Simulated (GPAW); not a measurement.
# BaF₂: near-edge structure at the F K edge

BaF₂ in the hexagonal space group P6₃/mmc, a = 4.455 Å and c = 6.217 Å. The nearest neighbours of the F atom in question are five Ba at 2.57 to 3.11 Å and six F at 3.01 Å. The F K edge was computed with LDA in GPAW, from dipole transitions into the empty bands. One of the 18 atoms of the repeated cell carries a full core hole. The lines are broadened by a Gaussian of 0.9 eV full width that widens to 3.5 eV at 25 eV.

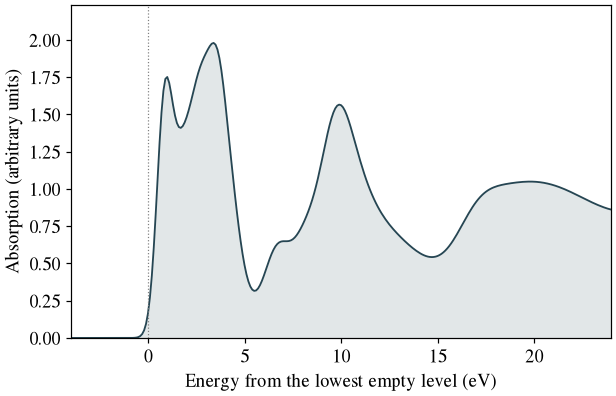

**At what energy does the curve first reach half of its greatest height?** At about 0.5 eV.

**Which states does this edge probe?** The curve maps the empty p states around the F atom, as the electron comes from a 1s level.

Only 7.6 Å part a hole from its images, so a larger cell could change the shape somewhat. The crystal has two inequivalent F sites; this is the curve of one of them, while a measurement adds them all. This is not the usual form of BaF₂, which has the space group Fm3̄m.

What the underlying runs cost (GPAW, LDA, BaF2, cutoff 500 eV), all on 4 MPI ranks of Arm Neoverse N1, shared host:

| run | atoms | k-mesh | spectrum's k-mesh | empty bands | core hole | wall time |
| --- | --- | --- | --- | --- | --- | --- |
| SCF | 6 | 7×7×4 | – | – | – | 91 s |
| core-level spectrum | 18 | 3×3×3 | 4×4×4 | 193 | FCH | 26 min |
